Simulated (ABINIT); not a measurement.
# Electron bands of CsBH₄

CsBH₄ in the cubic space group F4̄3m, with a = 7.332 Å. The bands below were calculated in ABINIT with the LDA functional (a plane-wave cutoff of 925 eV). Dots are the computed points. Zero is the top of the valence band.

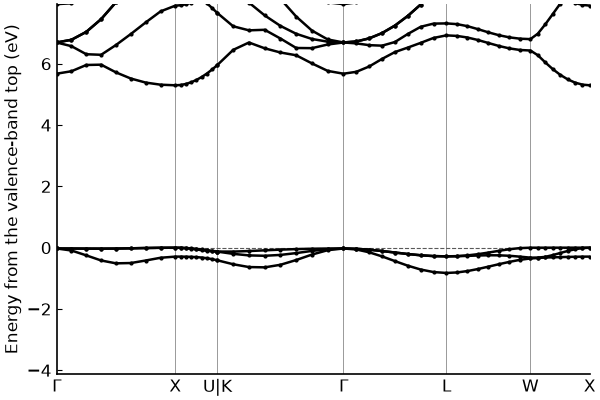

On the lines shown, the highest filled state is at X and W, the lowest empty one at X. The gap is 5.30 eV, only 1 meV less than the smallest vertical one. The uppermost set of filled bands, three in number, spans 0.8 eV on these lines. LDA as a rule gives too small a gap, so the measured one is probably larger. The run leaves out spin–orbit coupling, which splits some of these bands by up to a few tenths of an eV. The run says nothing on whether this crystal structure is the stable one.

| point | highest filled (eV) | lowest empty (eV) | difference (eV) |
| --- | --- | --- | --- |
| Γ | −0.03 | 5.68 | 5.70 |
| X | 0.00 | 5.30 | 5.30 |
| U | −0.13 | 5.96 | 6.09 |
| K | −0.13 | 5.96 | 6.09 |
| L | −0.28 | 6.93 | 7.21 |
| W | 0.00 | 6.43 | 6.43 |

Measured cost of this study's runs, whether or not they are used above (ABINIT, LDA, CsBH4, 6 atoms, cutoff 34 Ha), all on 1 thread of Arm Neoverse V2, shared host:

| run | k-mesh | wall time |
| --- | --- | --- |
| SCF | 6×6×6 | 61 s |
| bands | – | 99 s |

Each time is that of one step. Some steps read the files of earlier runs, which need not all be listed here.
